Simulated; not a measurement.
# Unstable phonons of SrHfO₃

SrHfO₃ in the cubic space group Pm3̄m, with a = 4.106 Å. The phonons were computed with PBEsol by density-functional perturbation theory on 4 × 4 × 4 wavevectors (a plane-wave cutoff of 420 eV and 8 × 8 × 8 k-points), at the computed lattice constants.

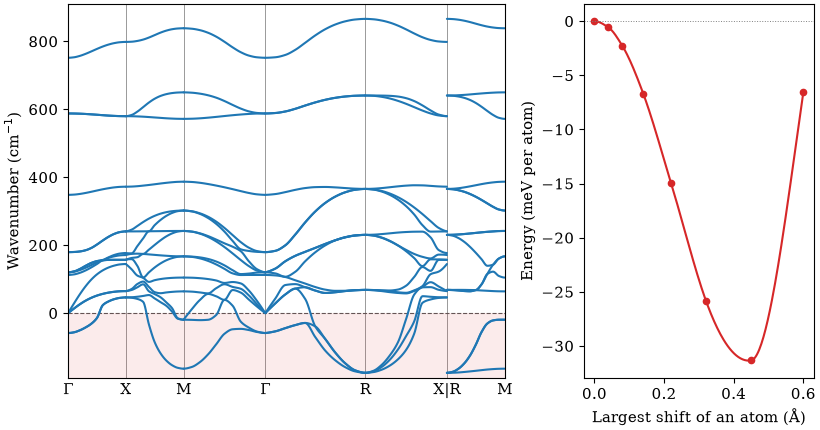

Imaginary frequencies are drawn below zero, as usual. Three branches dip below zero; the softest mode has 176i cm⁻¹, at R. In the harmonic approximation the energy therefore falls when the atoms are displaced along that mode, so this structure of SrHfO₃ isn't a minimum of the energy with PBEsol. In it O has 100 % of the kinetic energy. The right-hand panel shows the energy as the atoms are moved along this pattern in the fixed cell: it falls to −31.3 meV per atom at a shift of about 0.45 Å and then rises again, one side of a double well. Interpolated over the whole Brillouin zone, roughly 11 % of the modes are imaginary.

Measured cost: 17 min on 4 threads of Arm Neoverse V1, shared host (DFPT phonons, PBEsol, SrHfO3, 5 atoms, k-mesh 8×8×8, cutoff 420 eV, q-mesh 4×4×4).
